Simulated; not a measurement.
# Ag: other elements on the same sites, part 2 of 3

What happens to the structure of Ag under Ag → Li; Ag → K? Each swap replaces an element on all its sites; cell and atoms are relaxed again.

DFT PBEsol, scalar-relativistic, plane waves, PAW. The steps go on from the part before.

### 5 The relaxation (Li)

The input, input.yaml:

```yaml
crystal:
  lattice:
    - [3.0535316263, 0.0, 0.0]
    - [-1.5267658131, 2.6444359597, 0.0]
    - [0.0, 0.0, 9.8851169729]
  atoms:
    - { symbol: Li, position: [0.0, 0.0, 0.0] }
    - { symbol: Li, position: [0.0, 0.0, 0.5] }
    - { symbol: Li, position: [0.3333333333, 0.6666666667, 0.25] }
    - { symbol: Li, position: [0.6666666667, 0.3333333333, 0.75] }
basis:
  ecutwfc: 420
kpoints:
  mp_grid: { grid: [18, 18, 4] }
hamiltonian:
  xc: pbesol
scf:
  occupations: { method: gaussian, width: 0.1 }
output:
  forces: true
  stress: true
  eigenvalues: true
relax:
  adjacent_minimum: "off"
  f_tol: 0.01
  max_steps: 60
  cell: { stress_tol: 0.1 }
```

Started as:

```
$ dft run input.yaml --threads 1 --pin off --max-ram 2560MiB --backend cpu --events-out ev --progress --plain --runs-dir out
```

Output:

```text
Warning: RAYON_NUM_THREADS=1 ignored (pool sized by the plan → 1); use --threads N
Engine: dft, aarch64-unknown-linux-gnu
Pseudopotentials: kind: paw
Pseudopotential: Li, paw, valence charge 3, recommended cutoff 420 eV (normal), Li.paw
Functional definition: PBEsol
  exchange = pbesol_x
  correlation = pbesol_c
Crystal: 4 atoms, lattice volume = 79.821 Å³
Basis set: ecut = 420 eV, 1569 PW (Γ), exchange–correlation on 48×48×144 points (8 copies of the dense FFT grid, shifted against one another)
Bands: 10, of which v1, the nominal top of the filled ones, is band 6 counted from 1 (5 counted from 0)
Symmetry: 24 space group operations
Space group: P63/mmc (ITA 194), of the structure as read, at distance tolerance 4.3e-5 Å
k-points: 111 of 1296
Non-local potential: Li, projectors of the file, l = 0: 3, l = 1: 2, l = 2: 1
PAW form: soft (Blöchl's): semilocal exchange-correlation on the pseudo side does not see the compensation charge
PAW one-centre angular grid: Li, 110 points (default); XC on 64 Gauss nodes
Initial density: superposition of atomic densities (neutral atoms: chi_scale 0, normalization atom), corrected by the library's trained network
Initial wavefunctions: pseudopotential atomic-orbital guess
Functional: x = pbesol(κ = 0.804, μ = 0.12345679012345678), c = pbesol(β = 0.046)
SCF iter   1: F=—  HF=-812.003554 eV  |F-HF|=—  |Δ(HF+E_count)|=         —  Δρ=1.50e-3  dr2=6.33e-4  ethr=1.77e-3  ⟨swp⟩=4.1  Hψ=6145  notcnv=0
preconditioner: auto → none  [metal: Δε(μ)=0.016 eV  Ē_g=4.131 eV  σ=0.100 eV  W_gap=0.09  n_scr=6 (ndim 8)  ℏωp=8.3 eV  f_vac=0.000  D(μ)=2.14/eV (n_scr^D=6)  sad-step TF]
SCF iter   2: F=—  HF=-812.001385 eV  |F-HF|=—  |Δ(HF+E_count)|=   2.17e-3  Δρ=6.78e-4  dr2=1.59e-4  ethr=5.27e-6  ⟨swp⟩=2.0  Hψ=2509  notcnv=0
SCF iter   3: F=—  HF=-812.000991 eV  |F-HF|=—  |Δ(HF+E_count)|=   3.95e-4  Δρ=4.70e-5  dr2=4.33e-6  ethr=1.32e-6  ⟨swp⟩=2.0  Hψ=1756  notcnv=0  defer=1
SCF iter   4: F=—  HF=-812.000988 eV  |F-HF|=—  |Δ(HF+E_count)|=   3.10e-6  Δρ=2.00e-5  dr2=5.73e-7  ethr=3.61e-8  ⟨swp⟩=1.8  Hψ=1245  notcnv=0  defer=1
iter 5 did not close the SCF: its close was put off for the readings that it lacked (scf_convergence_deferred on its scf_iter line)
SCF iter   5: F=-812.000988 eV  HF=-812.000988 eV  |F-HF|=1.40e-8  |Δ(HF+E_count)|=   3.67e-8  Δρ=7.76e-6  dr2=7.70e-8  ethr=4.78e-9  ⟨swp⟩=1.0  Hψ=1082  notcnv=0  defer=1
SCF iter   6: F=-812.000988 eV  HF=-812.000988 eV  |F-HF|=3.85e-10  |Δ(HF+E_count)|=   5.50e-9  Δρ=1.46e-6  dr2=2.56e-9  ethr=6.42e-10  ⟨swp⟩=2.4  Hψ=3564  notcnv=0
SCF 1 converged in 6 iterations: F = -812.000988 eV  dr2 = 2.56e-9
relax step   1: F+E_penalty+E_count = -812.00098770 eV  Δ(F+E_penalty+E_count) = +0.000e0 eV  max|allowed force component| = 1.359e-17 eV/Å  Δτ_max = 0.0000 Å  P = +0.165 GPa  Ω = 79.821 Å³  (6 SCF iters, dr2 threshold 1.00e-7 eV, accepted)
Crystal: 4 atoms, lattice volume = 80.398 Å³
Initial density: handed on by an earlier stage of this run
Initial wavefunctions: those handed on with the density
iter 1 solved again at ethr=6.03e-8 eV; its pass at ethr=3.10e-3 eV (dr2=7.23e-6 eV) is discarded
SCF iter   1: F=—  HF=-812.001986 eV  |F-HF|=—  |Δ(HF+E_count)|=         —  Δρ=7.44e-5  dr2=5.92e-6  ethr=6.03e-8  ⟨swp⟩=2.0  Hψ=8495  notcnv=0
preconditioner: auto → none  [metal: Δε(μ)=0.011 eV  Ē_g=4.110 eV  σ=0.100 eV  W_gap=0.06  n_scr=6 (ndim 8)  ℏωp=8.3 eV  f_vac=0.000  D(μ)=2.13/eV (n_scr^D=6)]
SCF iter   2: F=—  HF=-812.001979 eV  |F-HF|=—  |Δ(HF+E_count)|=   7.23e-6  Δρ=3.74e-5  dr2=1.50e-6  ethr=4.93e-8  ⟨swp⟩=1.0  Hψ=1110  notcnv=0
SCF iter   3: F=-812.001979 eV  HF=-812.001979 eV  |F-HF|=4.08e-10  |Δ(HF+E_count)|=   4.36e-7  Δρ=7.19e-7  dr2=8.26e-10  ethr=3.29e-9  ⟨swp⟩=3.0  Hψ=2978  notcnv=0
SCF 2 converged in 3 iterations: F = -812.001979 eV  dr2 = 8.26e-10
relax step   2: F+E_penalty+E_count = -812.00197865 eV  Δ(F+E_penalty+E_count) = -9.910e-4 eV  max|allowed force component| = 1.156e-17 eV/Å  Δτ_max = 0.0000 Å  P = +0.064 GPa  Ω = 80.398 Å³  energy of the carried Pulay correction = -1.259e-5 eV  (3 SCF iters, dr2 threshold 3.95e-7 eV, accepted)
Crystal: 4 atoms, lattice volume = 80.810 Å³
iter 1 solved again at ethr=9.23e-8 eV; its pass at ethr=3.10e-3 eV (dr2=1.11e-5 eV) is discarded
SCF iter   1: F=—  HF=-812.002382 eV  |F-HF|=—  |Δ(HF+E_count)|=         —  Δρ=8.90e-5  dr2=8.77e-6  ethr=9.23e-8  ⟨swp⟩=2.0  Hψ=8539  notcnv=0
preconditioner: auto → none  [metal: Δε(μ)=0.010 eV  Ē_g=4.093 eV  σ=0.100 eV  W_gap=0.05  n_scr=6 (ndim 8)  ℏωp=8.3 eV  f_vac=0.000  D(μ)=2.10/eV (n_scr^D=6)]
SCF iter   2: F=—  HF=-812.002373 eV  |F-HF|=—  |Δ(HF+E_count)|=   9.14e-6  Δρ=4.55e-5  dr2=2.29e-6  ethr=7.31e-8  ⟨swp⟩=1.0  Hψ=1110  notcnv=0
SCF iter   3: F=-812.002373 eV  HF=-812.002373 eV  |F-HF|=6.22e-9  |Δ(HF+E_count)|=   9.31e-8  Δρ=1.52e-6  dr2=8.77e-9  ethr=8.49e-10  ⟨swp⟩=2.8  Hψ=3778  notcnv=0
SCF 3 converged in 3 iterations: F = -812.002373 eV  dr2 = 8.77e-9
relax step   3: F+E_penalty+E_count = -812.00237331 eV  Δ(F+E_penalty+E_count) = -3.947e-4 eV  max|allowed force component| = 1.503e-17 eV/Å  Δτ_max = 0.0000 Å  P = -0.007 GPa  Ω = 80.810 Å³  energy of the carried Pulay correction = -2.144e-5 eV  (3 SCF iters, dr2 threshold 1.02e-7 eV, accepted)
Initial wavefunctions: pseudopotential atomic-orbital guess (no wavefunctions were taken with the density)
iter 1 solved again at ethr=8.58e-10 eV; its pass at ethr=3.10e-3 eV (dr2=1.03e-7 eV) is discarded
SCF iter   1: F=—  HF=-812.002412 eV  |F-HF|=—  |Δ(HF+E_count)|=         —  Δρ=3.33e-5  dr2=2.92e-8  ethr=8.58e-10  ⟨swp⟩=3.4  Hψ=9662  notcnv=0
preconditioner: auto → none  [metal: Δε(μ)=0.010 eV  Ē_g=4.093 eV  σ=0.100 eV  W_gap=0.06  n_scr=6 (ndim 8)  ℏωp=8.3 eV  f_vac=0.000  D(μ)=2.10/eV (n_scr^D=6)]
SCF iter   2: F=—  HF=-812.002396 eV  |F-HF|=—  |Δ(HF+E_count)|=   1.60e-5  Δρ=1.66e-5  dr2=5.39e-9  ethr=2.43e-10  ⟨swp⟩=2.0  Hψ=1797  notcnv=0
SCF iter   3: F=—  HF=-812.002394 eV  |F-HF|=—  |Δ(HF+E_count)|=   2.14e-6  Δρ=4.74e-6  dr2=9.87e-10  ethr=4.49e-11  ⟨swp⟩=2.0  Hψ=1452  notcnv=0
SCF iter   4: F=-812.002394 eV  HF=-812.002394 eV  |F-HF|=3.64e-12  |Δ(HF+E_count)|=   1.87e-7  Δρ=9.53e-8  dr2=2.07e-12  ethr=1.33e-12  ⟨swp⟩=2.1  Hψ=3586  notcnv=0
SCF 4 converged in 4 iterations: F = -812.002394 eV  dr2 = 2.07e-12
relax step   4: F+E_penalty+E_count = -812.00239352 eV  Δ(F+E_penalty+E_count) = -2.022e-5 eV  max|allowed force component| = 1.388e-17 eV/Å  Δτ_max = 0.0000 Å  P = -0.008 GPa  Ω = 80.810 Å³  stress off target by 1.40e-2 GPa  SCF on the basis re-selected at this cell (its energy is not comparable with the rows above)  (4 SCF iters)
basis re-selected at this cell: Δ(F+E_penalty+E_count) = -2.022e-5 eV, ΔP = -0.000 GPa vs the last step (what re-selecting the basis moved, of the pressure what is left beyond the Pulay correction that the steps carried, after the strain that the cell walked since its last selection, with what the two solves' SCF thresholds leave and, on support functions, any second-order correction that the steps lacked; it is no measure of the basis error at this ecutwfc). This SCF's stress stands 1.40e-2 GPa from its target on what of the cell is left free (relax.cell.stress_tol is 1.00e-1 GPa) and its largest allowed force component is 1.39e-17 eV/Å (relax.f_tol is 1.00e-2 eV/Å): within both
SCF converged after 4 iterations
Free energy (F): -812.002394 eV
Harris-Foulkes:  -812.002394 eV  (|F-HF|=3.64e-12)
Internal energy: -811.991872 eV  (E = F + TS)
E sigma→0 (E₀):  -811.997133 eV
Entropy (-TS):   -0.010522 eV (-2.630 meV/atom)
Fermi energy:    1.035387 eV
--- Per-component energies (eV) ---
  E_band       = -360.469244
  E_kinetic    = 84.720023
  E_local      = -527.522904  (includes V_loc(G=0)·N_el)
  E_nonlocal   = -132.782439
  E_hartree    = 156.398981
  E_xc         = -39.581770
  E_vxc        = -51.247630  (∫ρ·V_xc dr)
  E_paw        = -78.359377  (= ΣΔE_a)
  E_vpaw       = -46.434291  (= ΣTr[D̂ρ^β])
  E_aug_tail   = 0.000040  (compensation charges beyond the density's cutoff)
  E_ewald      = -274.864427
  E_smearing   = -0.010522  (= −TS)
  E_closure    = 0.000000  (closes the sum)
  Σ components = -812.002394   (vs F -812.002394, Δ=0.00e0)
--- Forces (eV/Å), atoms counted from 1 ---
  atom   1  Li     0.00000000     0.00000000    -0.00000000
  atom   2  Li     0.00000000    -0.00000000     0.00000000
  atom   3  Li     0.00000000    -0.00000000    -0.00000000
  atom   4  Li    -0.00000000     0.00000000     0.00000000
  max |Σ_I F_I| component: 1.16e-18 eV/Å
--- Stress (GPa, compression-positive) ---
       -0.013981      -0.000000      -0.000000
       -0.000000      -0.013981      -0.000000
       -0.000000      -0.000000       0.005242
  P = ⅓ Tr σ = -0.0076 GPa (-0.076 kbar)
--- Band table (eV; the first three rows and the last of 111) ---
  k-point 0: bands = ["-44.8996", "-44.8907", "-44.8897", "-44.8808", "-2.5368", "-1.4311", "-1.4306", "0.9812", "3.9127", "8.9342"]
  k-point 1: bands = ["-44.8989", "-44.8939", "-44.8866", "-44.8815", "-2.4675", "-1.9133", "-0.8203", "0.6082", "4.4521", "7.1976"]
  k-point 2: bands = ["-44.8969", "-44.8969", "-44.8835", "-44.8835", "-2.2595", "-2.2595", "-0.1083", "-0.1083", "5.6655", "5.6655"]
  k-point 110: bands = ["-44.8761", "-44.8761", "-44.8751", "-44.8751", "2.6065", "2.6065", "3.2519", "3.2519", "3.5182", "3.5182"]
--- Relaxed structure (3 steps of the walk, 3 accepted, 1 SCFs on fresh bases) ---
  F+E_penalty+E_count = -812.00239352 eV   max|allowed force component| = 1.388e-17 eV/Å   (the final SCF, on the basis selected at the relaxed cell)
  cell:  # Å, volume = 80.8100 Å³
    - [3.0506998841053306, -2.8840818357506593e-11, -1.4341451570902535e-33]
    - [-1.5253499420276886, 2.64198359897188, 4.016424480552732e-34]
    - [-4.716414061991946e-33, -1.1791035154979865e-33, 10.026179344297814]
  atoms:
    - { symbol: Li, position: [-2.107270080635903e-34, 5.158757474231065e-35, -8.205174549688989e-37] }
    - { symbol: Li, position: [-1.6260974021233834e-34, 6.372582762392084e-35, 0.5000000000000001] }
    - { symbol: Li, position: [0.3333333333333333, 0.6666666666666667, 0.25000000000000006] }
    - { symbol: Li, position: [0.6666666666666667, 0.3333333333333333, 0.7500000000000001] }
```

Run time: 15 s. Hardware: 1 thread of Arm Neoverse V2, shared host; peak memory 0.37 GiB.

Relaxation path:

```
step  E - E(step 1) (eV/cell)  largest force component (eV/Å)  pressure (GPa)  volume (Å³)
   1                   0.0000                          0.0000            0.16        79.82
   2                  -0.0010                          0.0000            0.06        80.40
   3                  -0.0014                          0.0000           -0.01        80.81
   4                  -0.0014                          0.0000           -0.01        80.81
```

Step 1 is the start. Step 4 repeats the geometry before it on a plane-wave basis chosen anew for that cell, so its energy need not be comparable with the rows above.

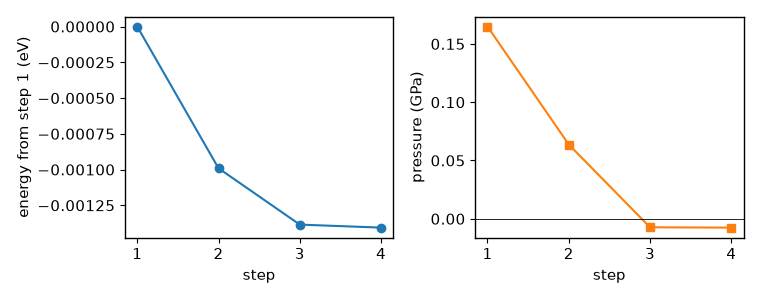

Energy and pressure along the relaxation.

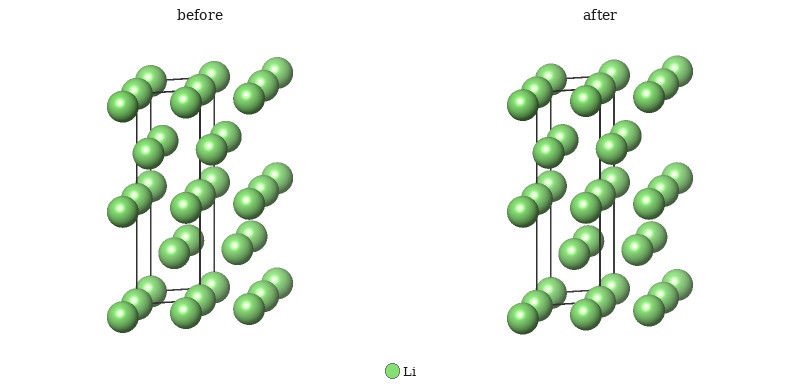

The structure before (left) and after (right) the relaxation, drawn at the same scale.

|  | before | after | change |
| --- | --- | --- | --- |
| a (Å) | 3.054 | 3.051 | -0.1 % |
| b (Å) | 3.054 | 3.051 | -0.1 % |
| c (Å) | 9.885 | 10.026 | +1.4 % |
| volume (Å³/atom) | 19.96 | 20.20 | +1.2 % |
| shortest distance (Å) | 3.036 | 3.051 | +0.5 % |
| space group (0.01 Å) | P6_3/mmc | P6_3/mmc | same |

The run keeps the 24 symmetry operations of the start, so it could not have lowered the symmetry.

### 6 The substitution Ag → K

The start of K: fractional positions of relaxed Ag, cell scaled by 1.265, a guess from tabulated radii.

### 7 A first look at the start (K)

The input, input.yaml:

```yaml
crystal:
  lattice:
    - [3.6264896688, 0.0, 0.0]
    - [-1.8132448344, 3.1406321798, 0.0]
    - [0.0, 0.0, 11.8440506029]
  atoms:
    - { symbol: K, position: [0.0, 0.0, 0.0] }
    - { symbol: K, position: [0.0, 0.0, 0.5] }
    - { symbol: K, position: [0.3333333333, 0.6666666667, 0.25] }
    - { symbol: K, position: [0.6666666667, 0.3333333333, 0.75] }
basis:
  ecutwfc: 420
kpoints:
  mp_grid: { grid: [6, 6, 2] }
hamiltonian:
  xc: pbesol
scf:
  occupations: { method: gaussian, width: 0.1 }
output:
  forces: true
  stress: true
  eigenvalues: true
```

Started as:

```
$ dft run input.yaml --threads 1 --pin off --max-ram 2560MiB --backend cpu --events-out ev --progress --plain --runs-dir out
```

Output, shortened:

```text
Warning: RAYON_NUM_THREADS=1 ignored (pool sized by the plan → 1); use --threads N
[...]
[... 1 set-up line as earlier in the session ...]
Pseudopotential: K, paw, valence charge 9, recommended cutoff 420 eV (normal), K.paw
[... 1 set-up line as earlier in the session ...]
[...]
Crystal: 4 atoms, lattice volume = 134.897 Å³
Basis set: ecut = 420 eV, 2619 PW (Γ), exchange–correlation on 50×50×160 points (8 copies of the dense FFT grid, shifted against one another)
[...]
  atom   1  K      0.00000000    -0.00000000     0.00000000
  atom   2  K      0.00000000     0.00000000    -0.00000000
  atom   3  K      0.00000000     0.00000000     0.00000000
  atom   4  K      0.00000000    -0.00000000     0.00000000
[...]
--- Stress (GPa, compression-positive) ---
       11.013129      -0.000000       0.000000
        0.000000      11.013129       0.000000
        0.000000       0.000000      10.449657
  P = ⅓ Tr σ = 10.8253 GPa (108.253 kbar)
--- Band table (eV; the first three rows and the last of 14) ---
[... band rows left out ...]
[...]
```

Wall time 1.7 s (1 thread of Arm Neoverse V2, shared host); peak memory 0.33 GiB.

The probe gives pressure 10.8 GPa, largest force 0.00 eV/Å, gap on this mesh none (metal). Stress or forces are large, so a loose relaxation on a coarse mesh comes first.

[end of part 2 of 3]
